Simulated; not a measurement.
# C6H6O3: single points with varied inputs

Aim: run C6H6O3 under a spread of inputs, and see what each costs and gives.

The runs use an electronic-structure code, Gaussian basis; the settings change from run to run.

### 1 The geometry

An earlier PBE0-D4 in a triple-zeta def2 set relaxation fixed the geometry.

SMILES `COC(=O)c1ccco1`, 15 atoms, charge 0, spin multiplicity 1.

Atoms are counted from 1 here; the program's logs count them from 0.

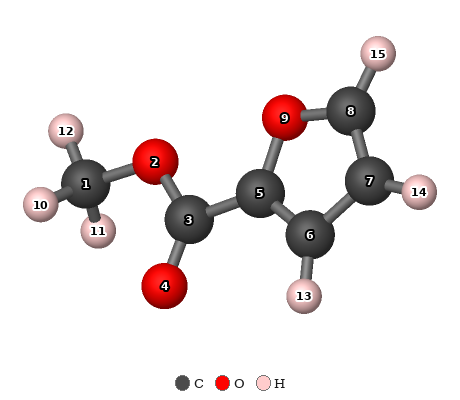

The geometry (carbon dark grey, oxygen red, hydrogen pink); atoms are numbered from 1 in the order of the file.

### 2 B2PLYP/def2-SVP

File in.yaml:

```yaml
crystal:
  periodic: [false, false, false]
  atoms:
    - {symbol: C, position_ang: [2.628503, -1.430169, -0.392440]}
    - {symbol: O, position_ang: [1.322741, -1.074947, 0.047704]}
    - {symbol: C, position_ang: [0.840635, 0.053803, -0.478195]}
    - {symbol: O, position_ang: [1.433537, 0.745885, -1.266799]}
    - {symbol: C, position_ang: [-0.499341, 0.368464, 0.007795]}
    - {symbol: C, position_ang: [-1.306897, 1.420976, -0.294904]}
    - {symbol: C, position_ang: [-2.494353, 1.235564, 0.456232]}
    - {symbol: C, position_ang: [-2.313839, 0.084955, 1.155652]}
    - {symbol: O, position_ang: [-1.111894, -0.452022, 0.895601]}
    - {symbol: H, position_ang: [3.347056, -0.651929, -0.131321]}
    - {symbol: H, position_ang: [2.643900, -1.573519, -1.473797]}
    - {symbol: H, position_ang: [2.869783, -2.359108, 0.118973]}
    - {symbol: H, position_ang: [-1.060813, 2.219712, -0.975346]}
    - {symbol: H, position_ang: [-3.366843, 1.868228, 0.477410]}
    - {symbol: H, position_ang: [-2.932174, -0.455894, 1.853426]}
basis:
  gaussian: {orbitals: def2-SVP}
hamiltonian: {xc: {name: B2PLYP}}
output: {forces: true}
```

The run is started by

```sh
$ dft run in.yaml --threads 2 --pin off --events-out ev --progress --plain --max-ram 32768MiB --backend cpu
```

What it wrote:

```text
Functional definition: B2PLYP
  name "B2PLYP"
  cite "Grimme, J. Chem. Phys. 124, 034108 (2006) doi:10.1063/1.2148954"
  cite "Becke, Phys. Rev. A 38, 3098 (1988) doi:10.1103/PhysRevA.38.3098"
  cite "Lee, Yang & Parr, Phys. Rev. B 37, 785 (1988) doi:10.1103/PhysRevB.37.785"
  parameter a = 0.53
  parameter c = 0.27
  exchange = (1 - a)*b88_x + a*exact_x
  correlation = (1 - c)*lyp_c + c*(mp2_os + mp2_ss)
1571 factors; integrals over basis functions are off by at most 1.6e-3 eV
mean field evaluation 1: about -12420.1313 eV, gradient 5.3e1 eV
mean field evaluation 2: about -12421.1925 eV, gradient 5.3e1 eV
mean field evaluation 4: about -12426.6379 eV, gradient 1.1e1 eV
mean field evaluation 8: about -12426.8891 eV, gradient 1.0e0 eV
mean field evaluation 16: about -12426.8916 eV, gradient 8.0e-4 eV
mean field -12426.89156917 eV, -456.6798419172 hartree, gradient 1.2e-6 eV, S^2 0.000000; 0 other end points of the search recorded, 0 dependent functions left out
9 core orbitals not correlated: weight in the atoms' cores, before any rotation towards them, 1.000 or more for the frozen orbitals, at most 0.000 for the correlated occupied ones
reference -12426.89175055 eV, -456.6798485828 hartree; 24, 24 occupied and 123, 123 virtual orbitals, 1571 factors
second order -44.29121148 eV of doubles, -0.00000000 eV of singles
the calculation of the forces begins
Total energy: -12438.85037765 eV, -457.1193200229 hartree
Atom 0 at     2.628503    -1.430169    -0.392440 Å, force    -0.111203    -0.038208     0.084880 eV/Å
Atom 1 at     1.322741    -1.074947     0.047704 Å, force     0.031773    -0.209143     0.126835 eV/Å
Atom 2 at     0.840635     0.053803    -0.478195 Å, force    -0.140514    -0.124439     0.160580 eV/Å
Atom 3 at     1.433537     0.745885    -1.266799 Å, force     0.336106     0.362471    -0.426704 eV/Å
Atom 4 at    -0.499341     0.368464     0.007795 Å, force     0.215399    -0.317455     0.106172 eV/Å
Atom 5 at    -1.306897     1.420976    -0.294904 Å, force    -0.130887     0.395469    -0.204058 eV/Å
Atom 6 at    -2.494353     1.235564     0.456232 Å, force    -0.209190     0.348792    -0.131299 eV/Å
Atom 7 at    -2.313839     0.084955     1.155652 Å, force    -0.107109    -0.337026     0.289310 eV/Å
Atom 8 at    -1.111894    -0.452022     0.895601 Å, force     0.180724    -0.273911     0.093598 eV/Å
Atom 9 at     3.347056    -0.651929    -0.131321 Å, force     0.183553     0.166628     0.039870 eV/Å
Atom 10 at     2.643900    -1.573519    -1.473797 Å, force     0.033156    -0.030594    -0.246953 eV/Å
Atom 11 at     2.869783    -2.359108     0.118973 Å, force     0.087846    -0.216520     0.102864 eV/Å
Atom 12 at    -1.060813     2.219712    -0.975346 Å, force     0.070779     0.232059    -0.197327 eV/Å
Atom 13 at    -3.366843     1.868228     0.477410 Å, force    -0.255138     0.189799     0.002832 eV/Å
Atom 14 at    -2.932174    -0.455894     1.853426 Å, force    -0.185295    -0.147923     0.199400 eV/Å
Dipole moment:    -0.207865    -0.148589     0.211508 e Å
```

Run time: 15 s. Hardware: 2 threads of AMD EPYC 7R13, shared host; peak memory 0.61 GiB.

Largest force 0.653 eV/Å, dipole 1.59 D.

### 3 RPBE/cc-pVTZ-DK

Options: charge +1, multiplicity 2, atoms shaken by 0.03 Å, a grid of angular degree 11, D3(BJ) dispersion.

File in.yaml:

```yaml
crystal:
  periodic: [false, false, false]
  atoms:
    - {symbol: C, position_ang: [2.614556, -1.376522, -0.389483]}
    - {symbol: O, position_ang: [1.320637, -1.068931, 0.068613]}
    - {symbol: C, position_ang: [0.845382, 0.025330, -0.468810]}
    - {symbol: O, position_ang: [1.428507, 0.730115, -1.300119]}
    - {symbol: C, position_ang: [-0.513075, 0.397979, 0.000743]}
    - {symbol: C, position_ang: [-1.338757, 1.413971, -0.293270]}
    - {symbol: C, position_ang: [-2.478475, 1.207229, 0.410674]}
    - {symbol: C, position_ang: [-2.338501, 0.088480, 1.192298]}
    - {symbol: O, position_ang: [-1.106902, -0.452049, 0.875482]}
    - {symbol: H, position_ang: [3.409652, -0.673514, -0.087606]}
    - {symbol: H, position_ang: [2.698183, -1.592870, -1.490687]}
    - {symbol: H, position_ang: [2.903236, -2.348510, 0.038791]}
    - {symbol: H, position_ang: [-1.062114, 2.228893, -0.995384]}
    - {symbol: H, position_ang: [-3.337438, 1.876927, 0.538734]}
    - {symbol: H, position_ang: [-2.920859, -0.497476, 1.893374]}
basis:
  gaussian: {orbitals: cc-pVTZ-DK, final_grid: {core_spheres: 5, valence_spheres: 4, degree: 11}}
total_charge: 1
magnetization: {spin_polarized: true, initial_magnetization: 1}
hamiltonian: {xc: {name: RPBE}, dispersion: d3bj}
output: {forces: true}
```

The run is started by

```sh
$ dft run in.yaml --threads 2 --pin off --events-out ev --progress --plain --max-ram 32768MiB --backend cuda --devices 0, --max-vram 18GiB
```

What it wrote:

```text
Functional definition: RPBE
  name "RPBE"
  cite "Hammer, Hansen & Nørskov, Phys. Rev. B 59, 7413 (1999) doi:10.1103/PhysRevB.59.7413"
  cite "Perdew, Burke & Ernzerhof, Phys. Rev. Lett. 77, 3865 (1996) doi:10.1103/PhysRevLett.77.3865"
  parameter kappa = 0.804
  parameter beta = 0.06672455060314922
  exchange = rpbe_x(kappa = kappa, mu = beta*pi^2/3)
  correlation = pbe_c(beta = beta)
1851 factors; their error is unknown
mean field evaluation 1: about -12444.6867 eV, gradient 6.8e1 eV
mean field evaluation 2: about -12374.9220 eV, gradient 1.2e2 eV
mean field evaluation 4: about -12460.6906 eV, gradient 2.0e1 eV
mean field evaluation 8: about -12458.5834 eV, gradient 2.5e1 eV
mean field evaluation 16: about -12462.5948 eV, gradient 1.6e0 eV
mean field evaluation 32: about -12462.5517 eV, gradient 2.1e-4 eV
mean field evaluation 64: about -12462.3649 eV, gradient 2.8e0 eV
mean field -12462.55167995 eV, -457.9903268171 hartree, gradient 2.1e-5 eV, S^2 0.757680; 8 other end points of the search recorded, 0 dependent functions left out
the calculation of the forces begins
reference -12462.55172656 eV, -457.9903285302 hartree; 33, 32 occupied and 321, 322 virtual orbitals, 1851 factors
Total energy: -12464.27670295 eV, -458.0537202433 hartree
Relativity: scalar
Atom 0 at     2.614556    -1.376522    -0.389483 Å, force     2.806416    -2.135155    -1.157824 eV/Å
Atom 1 at     1.320637    -1.068931     0.068613 Å, force    -0.682942    -0.136921     0.599698 eV/Å
Atom 2 at     0.845382     0.025330    -0.468810 Å, force    -0.054197     1.277572    -0.508477 eV/Å
Atom 3 at     1.428507     0.730115    -1.300119 Å, force    -0.546129    -0.074058     0.059043 eV/Å
Atom 4 at    -0.513075     0.397979     0.000743 Å, force     2.090910    -2.375789     0.557438 eV/Å
Atom 5 at    -1.338757     1.413971    -0.293270 Å, force     0.356566     3.296441    -2.616682 eV/Å
Atom 6 at    -2.478475     1.207229     0.410674 Å, force    -3.043470     2.054986     0.984717 eV/Å
Atom 7 at    -2.338501     0.088480     1.192298 Å, force     1.273995    -1.623110    -0.215151 eV/Å
Atom 8 at    -1.106902    -0.452049     0.875482 Å, force    -0.305381    -1.268024     1.007008 eV/Å
Atom 9 at     3.409652    -0.673514    -0.087606 Å, force    -0.567363     0.359884    -0.101984 eV/Å
Atom 10 at     2.698183    -1.592870    -1.490687 Å, force    -0.496900     0.842951     0.615310 eV/Å
Atom 11 at     2.903236    -2.348510     0.038791 Å, force    -0.439321     0.094156     0.463303 eV/Å
Atom 12 at    -1.062114     2.228893    -0.995384 Å, force    -0.461546    -0.418408     0.562093 eV/Å
Atom 13 at    -3.337438     1.876927     0.538734 Å, force     0.229386    -0.078188    -0.425007 eV/Å
Atom 14 at    -2.920859    -0.497476     1.893374 Å, force    -0.160023     0.183663     0.176516 eV/Å
Dipole moment:    -0.847562     0.121042     0.390864 e Å
```

Run time: 14 s. Hardware: 1 × H100 (card shared with other runs) with 2 threads of AMD EPYC 7R13, shared host; peak host memory 0.93 GiB.

Largest force 4.224 eV/Å, ⟨S²⟩ 0.758.

### 4 wB97X-V/cc-pVDZ

Options: density fitting with cc-pVTZ-jkfit, relativity set to none.

File in.yaml:

```yaml
crystal:
  periodic: [false, false, false]
  atoms:
    - {symbol: C, position_ang: [2.628503, -1.430169, -0.392440]}
    - {symbol: O, position_ang: [1.322741, -1.074947, 0.047704]}
    - {symbol: C, position_ang: [0.840635, 0.053803, -0.478195]}
    - {symbol: O, position_ang: [1.433537, 0.745885, -1.266799]}
    - {symbol: C, position_ang: [-0.499341, 0.368464, 0.007795]}
    - {symbol: C, position_ang: [-1.306897, 1.420976, -0.294904]}
    - {symbol: C, position_ang: [-2.494353, 1.235564, 0.456232]}
    - {symbol: C, position_ang: [-2.313839, 0.084955, 1.155652]}
    - {symbol: O, position_ang: [-1.111894, -0.452022, 0.895601]}
    - {symbol: H, position_ang: [3.347056, -0.651929, -0.131321]}
    - {symbol: H, position_ang: [2.643900, -1.573519, -1.473797]}
    - {symbol: H, position_ang: [2.869783, -2.359108, 0.118973]}
    - {symbol: H, position_ang: [-1.060813, 2.219712, -0.975346]}
    - {symbol: H, position_ang: [-3.366843, 1.868228, 0.477410]}
    - {symbol: H, position_ang: [-2.932174, -0.455894, 1.853426]}
basis:
  gaussian: {orbitals: cc-pVDZ, fitting: {mean_field: cc-pVTZ-jkfit}}
hamiltonian: {xc: {name: wB97X-V}, pseudopotentials: {relativity: none}}
output: {forces: true}
```

The run is started by

```sh
$ dft run in.yaml --threads 2 --pin off --events-out ev --progress --plain --max-ram 32768MiB --backend cpu
```

What it wrote:

```text
Functional definition: wB97X-V
  name "wB97X-V"
  cite "Mardirossian & Head-Gordon, Phys. Chem. Chem. Phys. 16, 9904 (2014) doi:10.1039/C3CP54374A"
  cite "Becke, J. Chem. Phys. 107, 8554 (1997) doi:10.1063/1.475007"
  cite "Vydrov & Van Voorhis, J. Chem. Phys. 133, 244103 (2010) doi:10.1063/1.3521275"
  parameter omega = 0.3/bohr
  parameter cx = 0.167
  parameter cx1 = 0.603
  parameter cx2 = 1.194
  parameter css0 = 0.556
  parameter css1 = -0.257
  parameter cos0 = 1.219
  parameter cos1 = -1.850
  parameter b = 6.0
  parameter c = 0.01
  exchange = spin_sum(e_x_unif_sr(omega)*poly(b97_u_x, 1 - cx, cx1, cx2)) + cx*exact_x_sr(omega) + exact_x_lr(omega)
  correlation = spin_sum(e_c_pw_same_spin*poly(b97_u_same, css0, css1))
      + integral(e_c_pw_opposite_spin*poly(b97_u_opposite, cos0, cos1)) + vv10(b, c)
891 factors; integrals over basis functions are off by at most 9.7e-2 eV
891 factors; integrals over basis functions are off by at most 3.2e-7 eV
mean field evaluation 1: about -12452.0638 eV, gradient 5.1e1 eV
mean field evaluation 2: about -12452.0251 eV, gradient 5.6e1 eV
mean field evaluation 4: about -12457.3028 eV, gradient 3.7e0 eV
mean field evaluation 8: about -12457.3396 eV, gradient 8.5e-2 eV
mean field evaluation 16: about -12457.3396 eV, gradient 7.9e-5 eV
mean field -12457.33959293 eV, -457.7987861523 hartree, gradient 7.2e-6 eV, S^2 0.000000; 0 other end points of the search recorded, 0 dependent functions left out
the calculation of the forces begins
reference -12457.33959103 eV, -457.7987860823 hartree; 33, 33 occupied and 123, 123 virtual orbitals, 891 factors
Total energy: -12457.33959103 eV, -457.7987860823 hartree
Atom 0 at     2.628503    -1.430169    -0.392440 Å, force    -0.038883     0.028024     0.001248 eV/Å
Atom 1 at     1.322741    -1.074947     0.047704 Å, force    -0.178337    -0.277809     0.284536 eV/Å
Atom 2 at     0.840635     0.053803    -0.478195 Å, force     0.056405    -0.123748     0.056837 eV/Å
Atom 3 at     1.433537     0.745885    -1.266799 Å, force     0.296879     0.365420    -0.408174 eV/Å
Atom 4 at    -0.499341     0.368464     0.007795 Å, force    -0.178951     0.024272     0.077169 eV/Å
Atom 5 at    -1.306897     1.420976    -0.294904 Å, force     0.210783     0.116714    -0.190931 eV/Å
Atom 6 at    -2.494353     1.235564     0.456232 Å, force    -0.249731     0.099009     0.062370 eV/Å
Atom 7 at    -2.313839     0.084955     1.155652 Å, force    -0.096169     0.005460     0.047190 eV/Å
Atom 8 at    -1.111894    -0.452022     0.895601 Å, force     0.276286    -0.466103     0.176115 eV/Å
Atom 9 at     3.347056    -0.651929    -0.131321 Å, force     0.236410     0.251698     0.073627 eV/Å
Atom 10 at     2.643900    -1.573519    -1.473797 Å, force     0.014136    -0.039803    -0.350594 eV/Å
Atom 11 at     2.869783    -2.359108     0.118973 Å, force     0.078616    -0.297994     0.163634 eV/Å
Atom 12 at    -1.060813     2.219712    -0.975346 Å, force     0.099052     0.287287    -0.250289 eV/Å
Atom 13 at    -3.366843     1.868228     0.477410 Å, force    -0.320637     0.229650     0.009699 eV/Å
Atom 14 at    -2.932174    -0.455894     1.853426 Å, force    -0.205859    -0.202076     0.247563 eV/Å
Dipole moment:    -0.207079    -0.161591     0.220069 e Å
```

It took 10 s on 2 threads of AMD EPYC 7R13, shared host; peak memory 0.65 GiB.

Largest force 0.623 eV/Å, dipole 1.65 D.

### 5 SPW92/ANO-RCC-VTZP

Options: atoms shaken by 0.03 Å.

File in.yaml:

```yaml
crystal:
  periodic: [false, false, false]
  atoms:
    - {symbol: C, position_ang: [2.607889, -1.421410, -0.324595]}
    - {symbol: O, position_ang: [1.295117, -1.061785, 0.062301]}
    - {symbol: C, position_ang: [0.842584, 0.072889, -0.483767]}
    - {symbol: O, position_ang: [1.398858, 0.791830, -1.158451]}
    - {symbol: C, position_ang: [-0.513746, 0.407402, -0.028097]}
    - {symbol: C, position_ang: [-1.417648, 1.436256, -0.274762]}
    - {symbol: C, position_ang: [-2.473132, 1.223877, 0.472395]}
    - {symbol: C, position_ang: [-2.295489, 0.113351, 1.146477]}
    - {symbol: O, position_ang: [-1.103490, -0.467541, 0.920614]}
    - {symbol: H, position_ang: [3.319413, -0.675625, -0.142302]}
    - {symbol: H, position_ang: [2.653901, -1.509430, -1.493599]}
    - {symbol: H, position_ang: [2.866668, -2.409669, 0.062881]}
    - {symbol: H, position_ang: [-1.015273, 2.236555, -0.946407]}
    - {symbol: H, position_ang: [-3.401961, 1.834684, 0.476759]}
    - {symbol: H, position_ang: [-2.947751, -0.422670, 1.844248]}
basis:
  gaussian: {orbitals: ANO-RCC-VTZP}
hamiltonian: {xc: {name: SPW92}}
output: {forces: true}
```

The run is started by

```sh
$ dft run in.yaml --threads 2 --pin off --events-out ev --progress --plain --max-ram 32768MiB --backend cuda --devices 0, --max-vram 18GiB
```

What it wrote:

```text
Functional definition: SPW92
  name "SPW92"
  cite "Dirac, Proc. Camb. Phil. Soc. 26, 376 (1930) doi:10.1017/S0305004100016108"
  cite "Slater, Phys. Rev. 81, 385 (1951) doi:10.1103/PhysRev.81.385"
  cite "Perdew & Wang, Phys. Rev. B 45, 13244 (1992) doi:10.1103/PhysRevB.45.13244"
  exchange = slater_x
  correlation = pw_c
2232 factors; their error is unknown
mean field evaluation 1: about -12351.6374 eV, gradient 9.5e1 eV
mean field evaluation 2: about -12319.2756 eV, gradient 1.5e2 eV
mean field evaluation 4: about -12369.5997 eV, gradient 1.9e1 eV
mean field evaluation 8: about -12370.2752 eV, gradient 3.4e-1 eV
mean field evaluation 16: about -12370.2108 eV, gradient 1.3e-2 eV
mean field -12370.21076822 eV, -454.5968609019 hartree, gradient 1.7e-5 eV, S^2 0.000000; 0 other end points of the search recorded, 0 dependent functions left out
the calculation of the forces begins
reference -12370.21084654 eV, -454.5968637804 hartree; 33, 33 occupied and 321, 321 virtual orbitals, 2232 factors
Total energy: -12370.21084654 eV, -454.5968637804 hartree
Relativity: scalar
Atom 0 at     2.607889    -1.421410    -0.324595 Å, force    -1.246332    -1.197607    -3.095675 eV/Å
Atom 1 at     1.295117    -1.061785     0.062301 Å, force     0.404494    -0.554644     0.164699 eV/Å
Atom 2 at     0.842584     0.072889    -0.483767 Å, force    -4.804236    -3.270635     4.819858 eV/Å
Atom 3 at     1.398858     0.791830    -1.158451 Å, force     4.541059     4.458063    -5.025935 eV/Å
Atom 4 at    -0.513746     0.407402    -0.028097 Å, force    -0.836541    -1.514564     1.355874 eV/Å
Atom 5 at    -1.417648     1.436256    -0.274762 Å, force     6.402216     0.391421    -3.223257 eV/Å
Atom 6 at    -2.473132     1.223877     0.472395 Å, force    -5.058654     2.245771     0.803966 eV/Å
Atom 7 at    -2.295489     0.113351     1.146477 Å, force    -0.007942    -3.230364     2.298255 eV/Å
Atom 8 at    -1.103490    -0.467541     0.920614 Å, force    -0.041005     1.816493    -1.479966 eV/Å
Atom 9 at     3.319413    -0.675625    -0.142302 Å, force     1.252989     1.376985     0.877519 eV/Å
Atom 10 at     2.653901    -1.509430    -1.493599 Å, force    -0.199252     0.006872     1.576099 eV/Å
Atom 11 at     2.866668    -2.409669     0.062881 Å, force    -0.137740     0.086966     0.395089 eV/Å
Atom 12 at    -1.015273     2.236555    -0.946407 Å, force    -0.981495    -0.357296     0.465064 eV/Å
Atom 13 at    -3.401961     1.834684     0.476759 Å, force     0.574397    -0.389301     0.171840 eV/Å
Atom 14 at    -2.947751    -0.422670     1.844248 Å, force     0.138040     0.131841    -0.103429 eV/Å
Dipole moment:    -0.198800    -0.105507     0.154037 e Å
```

Run time: 9.5 s. Hardware: 1 × H100 (card shared with other runs) with 2 threads of AMD EPYC 7R13, shared host; peak host memory 1.1 GiB.

Largest force 8.109 eV/Å, dipole 1.31 D.

### 6 B2GP-PLYP/6-31G*

Options: charge +1, multiplicity 2.

File in.yaml:

```yaml
crystal:
  periodic: [false, false, false]
  atoms:
    - {symbol: C, position_ang: [2.628503, -1.430169, -0.392440]}
    - {symbol: O, position_ang: [1.322741, -1.074947, 0.047704]}
    - {symbol: C, position_ang: [0.840635, 0.053803, -0.478195]}
    - {symbol: O, position_ang: [1.433537, 0.745885, -1.266799]}
    - {symbol: C, position_ang: [-0.499341, 0.368464, 0.007795]}
    - {symbol: C, position_ang: [-1.306897, 1.420976, -0.294904]}
    - {symbol: C, position_ang: [-2.494353, 1.235564, 0.456232]}
    - {symbol: C, position_ang: [-2.313839, 0.084955, 1.155652]}
    - {symbol: O, position_ang: [-1.111894, -0.452022, 0.895601]}
    - {symbol: H, position_ang: [3.347056, -0.651929, -0.131321]}
    - {symbol: H, position_ang: [2.643900, -1.573519, -1.473797]}
    - {symbol: H, position_ang: [2.869783, -2.359108, 0.118973]}
    - {symbol: H, position_ang: [-1.060813, 2.219712, -0.975346]}
    - {symbol: H, position_ang: [-3.366843, 1.868228, 0.477410]}
    - {symbol: H, position_ang: [-2.932174, -0.455894, 1.853426]}
basis:
  gaussian: {orbitals: "6-31G*"}
total_charge: 1
magnetization: {spin_polarized: true, initial_magnetization: 1}
hamiltonian: {xc: {name: B2GP-PLYP}}
```

The run is started by

```sh
$ dft run in.yaml --threads 2 --pin off --events-out ev --progress --plain --max-ram 32768MiB --backend cpu
```

What it wrote:

```text
Functional definition: B2GP-PLYP
  name "B2GP-PLYP"
  cite "Karton, Tarnopolsky, Lamère, Schatz & Martin, J. Phys. Chem. A 112, 12868 (2008) doi:10.1021/jp801805p"
  cite "Becke, Phys. Rev. A 38, 3098 (1988) doi:10.1103/PhysRevA.38.3098"
  cite "Lee, Yang & Parr, Phys. Rev. B 37, 785 (1988) doi:10.1103/PhysRevB.37.785"
  parameter a = 0.65
  parameter c = 0.36
  exchange = (1 - a)*b88_x + a*exact_x
  correlation = (1 - c)*lyp_c + c*(mp2_os + mp2_ss)
1438 factors; integrals over basis functions are off by at most 9.5e-4 eV
mean field evaluation 1: about -12414.3255 eV, gradient 4.2e1 eV
mean field evaluation 2: about -12414.3344 eV, gradient 4.2e1 eV
mean field evaluation 4: about -12421.2559 eV, gradient 6.7e0 eV
mean field evaluation 8: about -12421.4794 eV, gradient 4.7e-1 eV
mean field evaluation 16: about -12421.4897 eV, gradient 1.5e-2 eV
mean field evaluation 32: about -12421.4897 eV, gradient 1.2e-5 eV
mean field -12421.48971688 eV, -456.4813275071 hartree, gradient 6.0e-6 eV, S^2 0.796571; 2 other end points of the search recorded, 0 dependent functions left out
9 core orbitals not correlated: weight in the atoms' cores, before any rotation towards them, 1.000 or more for the frozen orbitals, at most 0.000 for the correlated occupied ones
reference -12421.48983166 eV, -456.4813317251 hartree; 24, 23 occupied and 114, 115 virtual orbitals, 1438 factors
second order -39.63951923 eV of doubles, -0.00000000 eV of singles
Total energy: -12435.76005858 eV, -457.0057528918 hartree
```

Run time: 12 s. Hardware: 2 threads of AMD EPYC 7R13, shared host; peak memory 0.53 GiB.

⟨S²⟩ 0.797.

[end of part 1 of 2]
